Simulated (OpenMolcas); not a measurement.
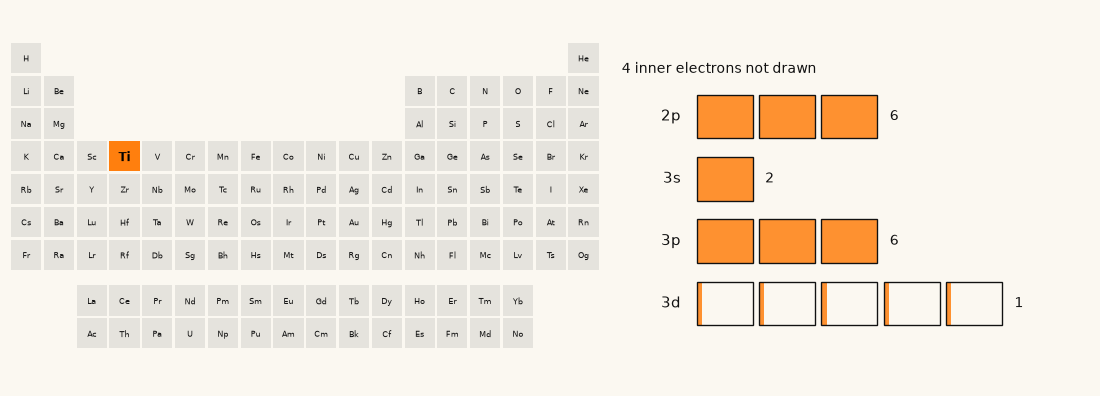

Left, the place of titanium in the periodic table; right, the outer shells of the leading configuration of the lowest level: a box for each of the 2l + 1 orbitals, shaded by the share of the shell that is filled, with the electron count at the right.

# Run report: Ti³⁺, multiconfigurational calculation

- system: Ti³⁺, among 6 point charges of −0.65 e at 2.12 Å, octahedron (Oh), whose field is part of the energies.
- method: state-averaged CASSCF, active space 1 electron in the shell 3d, basis ANO-RCC-VTZP, DKH2 scalar Hamiltonian, spin-orbit coupling by RASSI with atomic mean-field integrals (OpenMolcas)

Input file:
```
&GATEWAY
Coord
1

Ti 0.0 0.0 0.0
Basis=ANO-RCC-VTZP
Group=XYZ
NoMove
AngMom=0.0 0.0 0.0
AMFI
XField
3 Angstrom 0
2.120000 0.000000 0.000000 -0.650000
0.000000 2.120000 0.000000 -0.650000
0.000000 0.000000 2.120000 -0.650000
&SEWARD
&RASSCF
FileOrb=start.orb
Symmetry=1
Spin=2
nActEl=1 0 0
Inactive=3 6
Ras2=5 0
CIRoot=5 5 1
SDav=5
CIMx=300
Iter=120 100
PrWF=0.3
OrbListing=Nothing
MaxOrb=0
>>> COPY $Project.JobIph JOB001
&RASSI
NrOfJobIphs=1 5
1 2 3 4 5
IphNames
JOB001
EJob
SpinOrbit
DIPRint=1.0
SOCoupling=1000.0
Subsets=2
Property=9
'ANGMOM' 1 'ANGMOM' 2 'ANGMOM' 3 'MLTPL  1' 1 'MLTPL  1' 2 'MLTPL  1' 3
'AMFI' 1 'AMFI' 2 'AMFI' 3
SOProperty=3
'ANGMOM' 1 'ANGMOM' 2 'ANGMOM' 3
```

The file start.orb holds starting orbitals from an earlier step. A driver script formed the levels outside the program, from RASSI's spin-orbit matrix and the active-space energies, averaged over the components of each term or state.

Command:
```bash
OMP_NUM_THREADS=1 MOLCAS_MEM=1689 MOLCAS_PROJECT=a pymolcas a.inp > a.log  # once for each step of the input, in one work folder
```

Output (extracts):
```
--- SEWARD ---
Basis set label: TI.ANO-RCC...6S5P3D2F1G.

      Electronic valence basis set:
      ------------------
      Associated Effective Charge  22.000000 au
      Associated Actual Charge     22.000000 au
      Nuclear Model: Point charge

      Shell  nPrim  nBasis  Cartesian Spherical Contaminant
         s      21       6        X
         p      15       5        X
         d      10       3                 X
         f       6       2                 X
         g       4       1                 X
                  Relativistic Douglas-Kroll-Hess integrals:
                    - DKH order of Hamiltonian: 2
                    - DKH order of Properties : 0
                  Atomic mean-field integrals
--- RASSCF ---
Wave function specifications:
      -----------------------------

      Number of closed shell electrons          18
      Number of electrons in active shells       1
      Max number of holes in RAS1 space          0
      Max nr of electrons in RAS3 space          0
      Number of inactive orbitals                9
      Number of active orbitals                  5
      Number of secondary orbitals              45
      Spin quantum number                      0.5
      State symmetry                             1
Orbital specifications:
      -----------------------

      Symmetry species                           1   2
                                                ag  au
      Frozen orbitals                            0   0
      Inactive orbitals                          3   6
      Active orbitals                            5   0
      RAS1 orbitals                              0   0
      RAS2 orbitals                              5   0
      RAS3 orbitals                              0   0
      Secondary orbitals                        22  23
      Deleted orbitals                           0   0
      Number of basis functions                 30  29
      Number of CSFs                             5
      Number of root(s) required                 5
      Iter CI   SX   CI       RASSCF       Energy    max ROT     max BLB   max BLB  Level Ln srch  Step   QN
          iter iter root      energy       change     param      element    value   shift minimum  type update
 Nr of preliminary CI iterations:   1
        1   1    9    0  -853.91905554    0.00E+00  -2.18E-01*   4  10 2 -2.32E-01*  0.28   0.00    SX    NO
        2   1    9    0  -854.00159440   -8.25E-02* -9.32E-03    3  11 1 -6.00E-02*  0.39   0.00    SX    NO
        3   1    8    0  -854.00364350   -2.05E-03* -5.23E-03    3  12 2  6.31E-03*  0.38   0.00    SX    NO
        4   1    7    0  -854.00371055   -6.70E-05* -5.47E-04    3  11 1 -1.98E-03*  0.38   0.00    SX    NO
        5   1    6    0  -854.00371360   -3.05E-06*  3.20E-04    3  11 1 -1.88E-04*  0.38   1.20    QN   YES
        6   1    5    0  -854.00371378   -1.82E-07*  3.65E-06    6   9 2 -2.02E-05   0.38   0.99    QN   YES
        7   1    4    0  -854.00371378   -5.05E-10   1.13E-06    5   8 2 -4.44E-06   0.38   1.25    QN   YES
      Convergence after  7 iterations
        8   1    4    0  -854.00371378   -2.66E-11   1.13E-06    3  10 1 -2.13E-07   0.38   1.25    QN   YES
      Natural orbitals and occupation numbers for root  1
      sym 1:   1.000000  -0.000000   0.000000   0.000000   0.000000
      Natural orbitals and occupation numbers for root  2
      sym 1:   0.000000   0.000000   0.000000   1.000000   0.000000
      Natural orbitals and occupation numbers for root  3
      sym 1:   0.000000   1.000000   0.000000   0.000000  -0.000000
::    RASSCF root number  1 Total energy:   -854.00699375
::    RASSCF root number  2 Total energy:   -854.00699375
::    RASSCF root number  3 Total energy:   -854.00699375
::    RASSCF root number  4 Total energy:   -853.99879383
::    RASSCF root number  5 Total energy:   -853.99879383
--- RASSI ---
SPIN-FREE ENERGIES:
  (Shifted by EMIN (a.u.) =       -854.0069937484)

 SF State       Relative EMIN(au)   Rel lowest level(eV)    D:o, cm**(-1)      L_eff

     1             0.0000000000        0.0000000000              0.0000         2.0
     2             0.0000000000        0.0000000000              0.0000         2.0
     3             0.0000000000        0.0000000000              0.0000         2.0
     4             0.0081999170        0.2231311076           1799.6738         2.0
     5             0.0081999170        0.2231311076           1799.6738         2.0
     Dipole printing threshold changed to   1.00000000E+00
Eigenvalues of complex Hamiltonian:
   -----------------------------------
  (Shifted by EMIN (a.u.) =       -854.0069937484)

 SO State       Relative EMIN(au)   Rel lowest level(eV)    D:o, cm**(-1)     J-value

     1            -0.0004180440        0.0000000000              0.0000         1.6
     2            -0.0004180440        0.0000000000              0.0000         1.6
     3            -0.0004180440        0.0000000000              0.0000         1.3
     4            -0.0004180440        0.0000000000              0.0000         1.3
     5             0.0006745978        0.0297322985            239.8072         2.0
     6             0.0006745978        0.0297322985            239.8072         2.0
     7             0.0082806620        0.2367038499           1909.1453         2.2
     8             0.0082806620        0.2367038499           1909.1453         2.2
     9             0.0082806620        0.2367038499           1909.1453         1.2
    10             0.0082806620        0.2367038499           1909.1453         1.2
Weights of the five most important spin-orbit-free states for each spin-orbit state.

 SO State  Total energy (au)           Spin-free states, spin, and weights
 -------------------------------------------------------------------------------------------------------
    1        -0.000418       3 0.5  0.6600    1 0.5  0.1718    2 0.5  0.1589    5 0.5  0.0069    4 0.5  0.0024
    2        -0.000418       2 0.5  0.5354    1 0.5  0.2511    3 0.5  0.2042    5 0.5  0.0061    4 0.5  0.0032
    3        -0.000418       3 0.5  0.4509    1 0.5  0.4373    2 0.5  0.1025    4 0.5  0.0065    5 0.5  0.0028
    4        -0.000418       2 0.5  0.5241    1 0.5  0.4608    4 0.5  0.0065    3 0.5  0.0058    5 0.5  0.0028
    5         0.000675       2 0.5  0.3333    3 0.5  0.3333    1 0.5  0.3333    4 0.5  0.0000    5 0.5  0.0000
    6         0.000675       1 0.5  0.3333    3 0.5  0.3333    2 0.5  0.3333    4 0.5  0.0000    5 0.5  0.0000
    7         0.008281       5 0.5  0.9907    2 0.5  0.0046    3 0.5  0.0046    1 0.5  0.0000    4 0.5  0.0000
    8         0.008281       5 0.5  0.9907    2 0.5  0.0046    3 0.5  0.0046    1 0.5  0.0000    4 0.5  0.0000
    9         0.008281       4 0.5  0.9907    1 0.5  0.0062    3 0.5  0.0016    2 0.5  0.0015    5 0.5  0.0000
   10         0.008281       4 0.5  0.9907    1 0.5  0.0062    3 0.5  0.0016    2 0.5  0.0015    5 0.5  0.0000
 -------------------------------------------------------------------------------------------------------
```

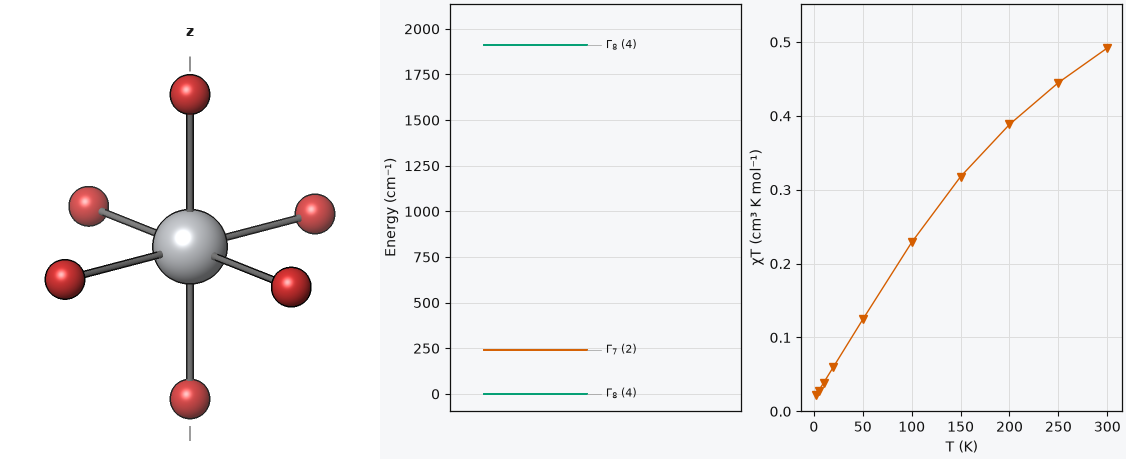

Ti³⁺ (3d) among 6 point charges of −0.65 e at 2.12 Å, arranged as: octahedron (Oh), with its levels and susceptibility. Labels give the representation in O, Td, D4 or D3 as the site allows (double group for half-integer spin) where it could be assigned and, in brackets, the degeneracy; spin-free states, where drawn, share the zero of the spin-orbit levels. Powder susceptibility by Van Vleck's formula. The ground level is Γ₈, 4-fold degenerate, 100 % from states of spin multiplicity 2. The next level lies at 240 cm⁻¹ (Γ₇). χT is 0.0216 cm³ K mol⁻¹ at 2 K and 0.492 at 300 K, an effective moment of 1.98 μB.

Key numbers:

- outcome: converged
- energy of the lowest spin-free term: −854.00699 hartree
- energy of the lowest spin-orbit level: −854.00741 hartree
- largest spread among components of a term: 0.0 cm⁻¹
- hardware: 1 thread of Arm Neoverse V1, 24 GiB of memory available, shared host
- wall time: 1.6 s

Remarks:

Limits: point charges lack covalency, field too small at true ligand charges.
